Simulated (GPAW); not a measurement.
Consider CoSi.

```xyz
8
Lattice="4.4380 0.0000 0.0000 0.0000 4.4380 0.0000 0.0000 0.0000 4.4380" Properties=species:S:1:pos:R:3 pbc="T T T"
Co    3.8167    2.8403    1.5977
Co    2.8403    1.5977    3.8167
Co    1.5977    3.8167    2.8403
Co    0.6213    0.6213    0.6213
Si    0.6968    1.5222    2.9158
Si    1.5222    2.9158    0.6968
Si    2.9158    0.6968    1.5222
Si    3.7412    3.7412    3.7412
```

Space group P2₁3; not relaxed (largest force 0.3 eV/Å); spin-polarised.

Computed with Kohn-Sham DFT of a periodic cell, PBE, GPAW PAW data sets (gpaw-data 1.2.1) in GPAW 26.7.0.

> What can the converged valence pseudo-density and electron localisation function tell about the bonding?

Co–Si (2.33 Å): the density is about 0.47 e/Å³ at the midpoint; the ELF peaks at about 0.60 in the valence shell of Si, 1.0 Å from its nucleus, and is about 0.50 at the midpoint.
Co–Si (2.47 Å): the density is about 0.39 e/Å³ at the midpoint; the ELF peaks at about 0.60 in the valence shell of Si, 1.0 Å from its nucleus, and is about 0.45 at the midpoint.

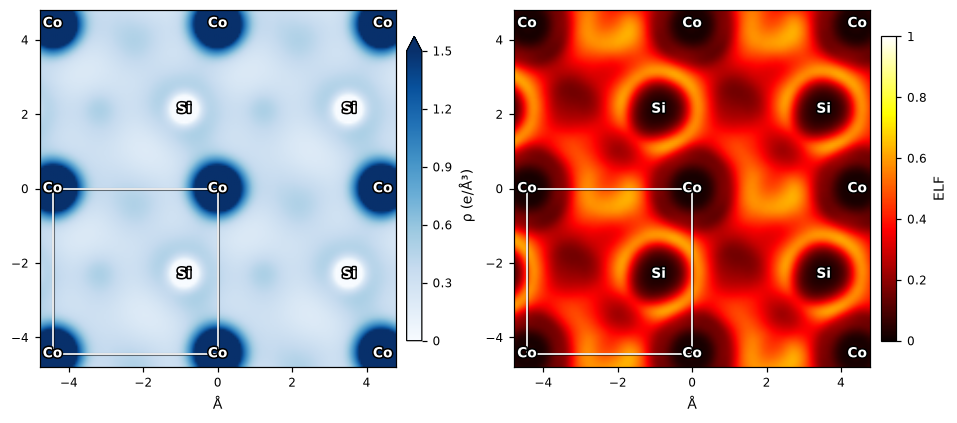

Computed valence pseudo-density and electron localisation function on the (100) plane of the conventional cell, in this order. Atoms just off the plane (Si, 0.9 Å away) can leave unmarked features too.

Core electrons are frozen (PAW), and the valence fields are smoothed inside the atomic spheres.

Timing: the PBE single point behind this (8 atoms in its input) took 7.6 min of wall time on one thread of Arm Neoverse V1. The host was shared with other jobs, which can slow a run.
